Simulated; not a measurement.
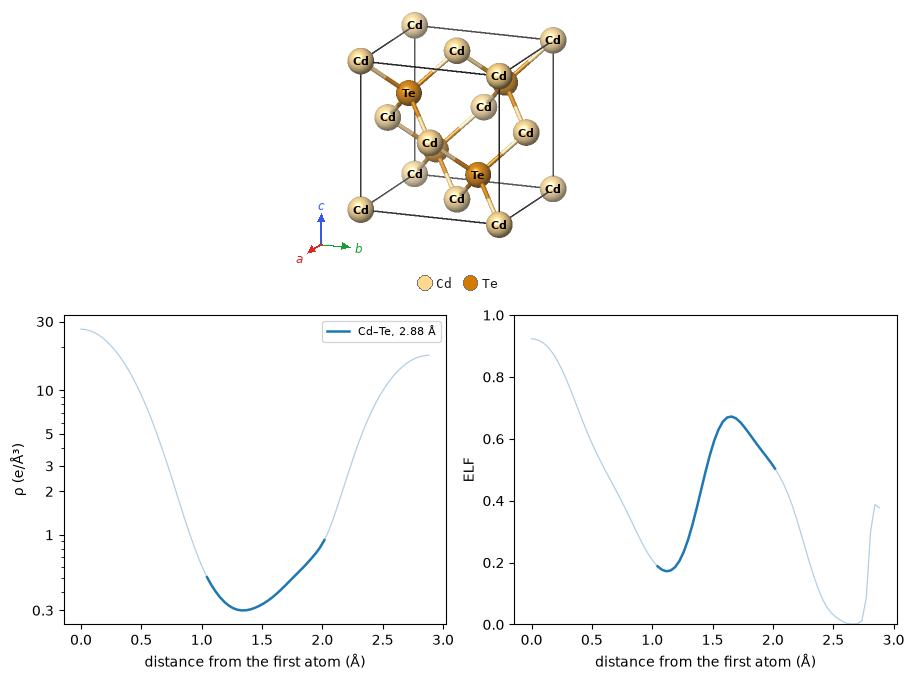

Figure 1: CdTe. Valence pseudo-density and electron localisation function along straight lines between neighbouring atoms. Thin, pale parts lie inside the atomic spheres. The structure is drawn too.

Space group F222; changed on purpose from its base cell (normal strain along x +0.0733, normal strain along z +0.0400); computed pressure about −4 GPa in this cell.

Theory: DFT LDA, scalar-relativistic, plane waves, PAW.

Core electrons are frozen (PAW), and the valence fields are smoothed inside the atomic spheres.

**What can be read from the curves?**

Cd–Te (2.88 Å): ρ is about 0.31 e/Å³ halfway; the ELF is about 0.50 at the midpoint and 0.15 at its lowest between the atoms.

The LDA single point behind this (2 atoms in its input) needed 41 s of wall time on one thread of Arm Neoverse N1, with a peak memory of 0.42 GiB. The host was shared with other jobs. The program was a development build.
